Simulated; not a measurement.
# LiF (Griceite, Fm-3m): modes against biaxial strain in the (111) plane, part 3 of 3

Aim: how do the optical modes of LiF (Griceite, Fm-3m) shift and split under this strain?

DFT PBE, scalar-relativistic, plane waves, PAW; PAW set soft_1.

So far, mean static dielectric tensor (ions relaxed, fixed cell): step 4 (modes at rest) 11.1; step 6 (strain 4 %) 16.1.

## Step 8: Zone-centre modes of the member: biaxial strain of -4 % in the (111) plane

The zone-centre modes follow for biaxial strain of -4 % in the (111) plane, with the response to a field.

Contents of input.yaml:

```yaml
crystal:
  lattice:
    - [0.0737350727, 2.0259995007, 2.0259995007]
    - [2.0259995007, 0.0737350727, 2.0259995007]
    - [2.0259995007, 2.0259995007, 0.0737350727]
  atoms:
    - { symbol: Li, position: [0.0, 0.0, 0.0] }
    - { symbol: F, position: [0.5, 0.5, 0.5] }
kpoints:
  mp_grid: { grid: [12, 12, 12] }
hamiltonian:
  xc: pbe
  pseudopotentials: { kind: paw, paw: { folder: soft_1 } }
scf:
  occupations: { method: fixed }
output:
  eigenvalues: true
phonons:
  method: dfpt
  dielectric: true
  rigid_motions: translations
```

The run is started by

```
> dft run input.yaml --threads 4 --pin off --max-ram 10240MiB --backend cpu --events-out ev --progress --plain --runs-dir out
```

Numbers of over 12 decimals in the logs are rounded to 6 here.

The program printed:

```text
[...]
Crystal: 2 atoms, lattice volume = 15.725 Å³
Basis set: ecut = 420 eV, 307 PW (Γ), exchange–correlation on 40×40×40 points (8 copies of the dense FFT grid, shifted against one another)
Bands: 9, of which v1, the nominal top of the filled ones, is band 5 counted from 1 (4 counted from 0)
Symmetry: 12 space group operations
k-points: 476 of 1728 (irreducible under 2 space group operations, time reversal used)
[...]
optical modes at Γ + LO–TO along q̂ = [1.0000, 0.0000, 0.0000]:
      ω (cm⁻¹)  modes    IR ((D/Å)²/amu)
[...]
optical modes at Γ + LO–TO along q̂ = [0.0000, 1.0000, 0.0000]:
      ω (cm⁻¹)  modes    IR ((D/Å)²/amu)
[...]
655.02      1             4.9826
  optical modes at Γ + LO–TO along q̂ = [0.0000, 0.0000, 1.0000]:
      ω (cm⁻¹)  modes    IR ((D/Å)²/amu)
        320.14      1             4.8998
        320.96      1             5.0569
        655.02      1             4.9826
[key lines of the parts left out:]
SCF converged after 8 iterations
Free energy (F): -1016.145708 eV
Fermi energy:    1.400246 eV
```

It took 12 s on 4 threads of Arm Neoverse N1, shared host; peak memory 0.48 GiB.

This step gave:

- sum-rule residual before enforcement: 3.32e-5 eV/Å²
- miss of the charge sum rule: 3.36e-6 e
- highest optical mode at the zone centre (no LO-TO term): 321.4 cm⁻¹
- lowest optical zone-centre mode: 320.1 cm⁻¹
- mean high-frequency dielectric constant: 2.070
- largest Born charge (third of the trace): 1.047 e
- mean static dielectric constant: 8.643
- top of the zone-centre spectrum with the field: 655.0 cm⁻¹

Without the LO-TO term. Patterns of degenerate modes are one choice out of their space. The modes at Γ (shares of kinetic energy by element, %):

| mode | frequency (cm⁻¹) | symmetry | Li % | F % |
| --- | --- | --- | --- | --- |
| 1 | 0.0 | acoustic | 27 | 73 |
| 2 | 0.0 | acoustic | 27 | 73 |
| 3 | 0.0 | acoustic | 27 | 73 |
| 4 | 320.1 | Eu | 73 | 27 |
| 5 | 320.1 | Eu | 73 | 27 |
| 6 | 321.4 | A2u | 73 | 27 |

Transverse modes. Lines of the infrared spectrum (strongest = 100):

| position (cm⁻¹) | relative intensity |
| --- | --- |
| 320 | 100 |
| 321 | 52 |

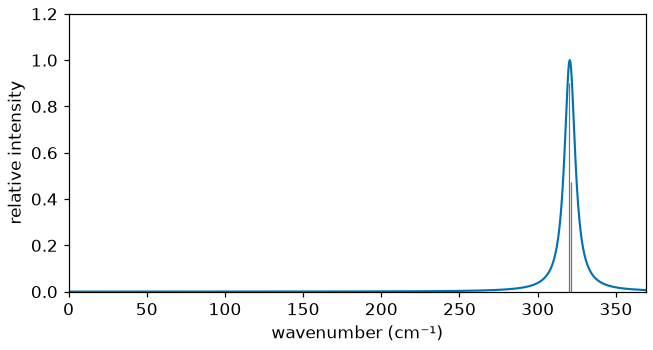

The infrared spectrum, broadened with Lorentzians of width 8 cm⁻¹; bars mark the lines.

Without the LO-TO term the lowest optical mode is real, 320 cm⁻¹, and the highest lies at 321.4 cm⁻¹.

For the mean static dielectric tensor (ions relaxed, fixed cell), step 4 gave 11.1; this run, with strain -4 %, gives 8.64 (-22 %).

## Step 9: The series together

The members are set side by side, also those not shown above.

Stress is positive in compression; energies are extrapolated to zero smearing, and E0 is that at rest; the axis is the normal of the plane; the edges not held and the atoms are relaxed in each cell. State of the crystal along the series:

| strain (%) | in-plane stress (GPa) | free strain along [111] (%) | E - E0 (meV/atom) | gap on mesh (eV) | ε∞ along the axis | ε∞ across the axis, mean | ε0 along the axis | ε0 across the axis, mean | largest Born charge in size, a third of the trace (e) |
| --- | --- | --- | --- | --- | --- | --- | --- | --- | --- |
| -4 | 7.846 | 1.439 | 15.28 | 9.311 | 2.089 | 2.061 | 8.838 | 8.545 | 1.047 |
| -3 | 5.628 | 1.08 | 8.397 | 9.193 | 2.078 | 2.057 | 9.306 | 9.039 | 1.049 |
| -2 | 3.592 | 0.7221 | 3.648 | 9.076 | 2.067 | 2.054 | 9.832 | 9.614 | 1.05 |
| -1 | 1.72 | 0.362 | 0.9069 | 8.958 | 2.058 | 2.051 | 10.43 | 10.29 | 1.052 |
| 0 | 0.002526 | 0 | 0 | 8.841 | 2.048 | 2.048 | 11.1 | 11.1 | 1.054 |
| 1 | -1.576 | -0.3624 | 0.8585 | 8.657 | 2.04 | 2.046 | 11.86 | 12.07 | 1.056 |
| 2 | -3.023 | -0.7305 | 3.293 | 8.479 | 2.032 | 2.043 | 12.73 | 13.27 | 1.057 |
| 3 | -4.347 | -1.104 | 7.237 | 8.307 | 2.024 | 2.041 | 13.74 | 14.76 | 1.059 |
| 4 | -5.561 | -1.484 | 12.56 | 8.141 | 2.017 | 2.038 | 14.91 | 16.7 | 1.061 |

Without the LO-TO term; optical modes are counted from below at rest and tracked from member to member by their patterns, and modes that stay within 0.3 cm⁻¹ of each other stand once; labels, where given, are those at rest; the edges not held and the atoms are relaxed in each cell. Optical modes along the series:

| strain (%) | optical mode 1 T1u, doublet (cm⁻¹) | optical mode 2 T1u, singlet (cm⁻¹) |
| --- | --- | --- |
| -4 | 320.1 | 321.4 |
| -3 | 307 | 307.1 |
| -2 | 293.6 | 293 |
| -1 | 279.8 | 279.3 |
| 0 | 265.8 | 265.8 |
| 1 | 251.3 | 252.5 |
| 2 | 236.4 | 239.5 |
| 3 | 221.1 | 226.7 |
| 4 | 205.1 | 214.1 |

Value and slope at zero strain of a cubic (a lower polynomial where under five rows exist) through the rows within 2 % of rest. Slopes at rest:

| mode | frequency (cm⁻¹) | shift per percent of strain (cm⁻¹) | shift per GPa of compressive stress (cm⁻¹) |
| --- | --- | --- | --- |
| optical mode 1 T1u, doublet | 265.8 | -14.26 | 8.66 |
| optical mode 2 T1u, singlet | 265.8 | -13.39 | 8.13 |

## Step 10: Outcome

| Quantity | Value |
| --- | --- |
| members | 9 |
| highest optical mode at the zone centre (no LO-TO term), at rest | 265.8 cm⁻¹ |
| biaxial modulus in the (111) plane | 165 GPa |
| optical mode 1 T1u, doublet, shift per percent | -14.26 cm⁻¹ |
| optical mode 2 T1u, singlet, shift per percent | -13.39 cm⁻¹ |

**Reading.** The stress changes by 1.65 GPa for each percent, a biaxial modulus of 165 GPa in the (111) plane. For each percent the free edge responds with -0.36 %. The strain lowers the symmetry: the level at 265.8 cm⁻¹ splits, into 320.1 and 321.4 cm⁻¹ at -4 %. The fastest shift in the table of slopes is -14.3 cm⁻¹ for each percent (optical mode 1 T1u, doublet), or 8.7 cm⁻¹ for each GPa of compressive stress. For small strain, the measured shift of a line that Raman or infrared light can see, divided by its slope, estimates the stress, if the state of stress is of this kind. For infrared-active modes these slopes hold for the transverse lines; longitudinal ones carry the field and shift otherwise. These are harmonic frequencies at zero temperature: anharmonic shifts, linewidths and thermal expansion are left out. Only the zone centre was solved, so an instability at another wavevector cannot show here.

[Logs are printed without paths, hosts, clocks, repeated set-up lines and the standing remarks that a program may print on its own settings, such as how far it seeks lower states.]

[Hosts, paths, dates, database ids (printed as entryN), source tags and the programs' standing remarks are cut or masked in the printed files.]
